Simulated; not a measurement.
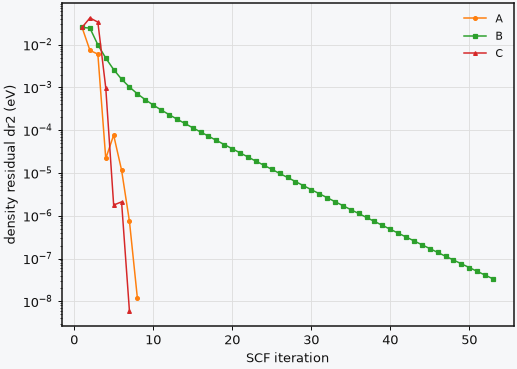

Several SCF runs on one cell, each with SCF settings of its own.
System: Ni (Fm-3m, 1 atom in the cell).
Method: DFT, r2SCAN, PAW, plane waves, scalar-relativistic; cutoff 500 eV, 13×13×13 k-mesh, Fermi–Dirac smearing of 0.1 eV, no spin polarisation.
All start from atomic densities corrected by a trained network.

A: iteration limit 8
B: linear mixing, beta 0.1, no preconditioner
C: Broyden, beta 0.7, history 2, no preconditioner

> Which runs converged, and in how many iterations?

Run C converged in 7 iterations. Run A converged in 8 iterations. Run B converged in 53 iterations.

The converged runs agree in energy within 1 meV per atom.

Time and hardware: 3 timed runs behind this took 1.3 to 3.9 s of wall time each, on 2 threads of Arm Neoverse V1. The hosts were shared, so the times are rough. The program was a development build.
